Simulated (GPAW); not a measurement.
# X-ray absorption near the O K edge of PbO: what the core hole does

Litharge (PbO), tetragonal, space group P4/nmm (No. 129); a = 3.990 Å and c = 5.010 Å. The absorbing O atom has four Pb at 2.33 Å and four O at 2.82 Å as nearest neighbours. GPAW gave the spectrum, with LDA and dipole transitions into the empty bands. The lines are broadened by a Gaussian of 0.9 eV full width that widens to 3.5 eV at 25 eV.

Both curves are for the same site and scaled to the same mean over the first 20 eV, so a change of the whole doesn't show. Each counts energy from its own lowest empty level.

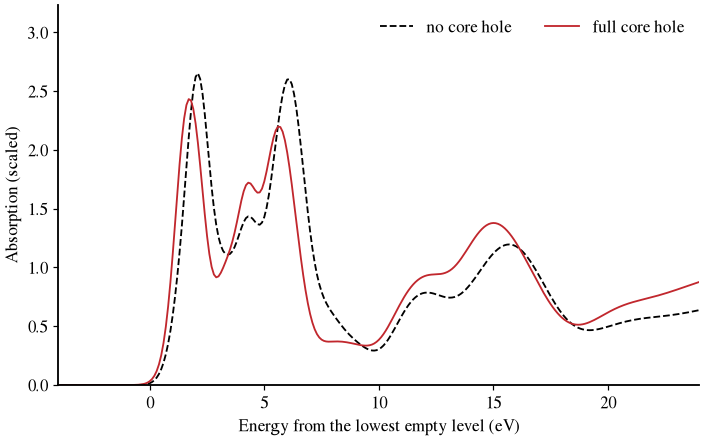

Point by point the curves differ by up to 37 % of the greatest height. A strong maximum moves from 2.1 to 1.7 eV. The cell is small for a core hole: its images are 5.6 Å away.

Values given without a source come from calculations.

Wall times of the underlying runs (GPAW, LDA, PbO, cutoff 500 eV), all on 4 MPI ranks of Intel Xeon 6975P-C (Granite Rapids), shared host:

| run | atoms | k-mesh | spectrum's k-mesh | empty bands | core hole | wall time |
| --- | --- | --- | --- | --- | --- | --- |
| SCF | 4 | 6×6×5 | – | – | – | 7.2 s |
| core-level spectrum | 4 | 6×6×5 | 6×6×5 | 51 | – | 14 s |
| core-level spectrum | 8 | 4×4×4 | 5×5×5 | 98 | FCH | 61 s |
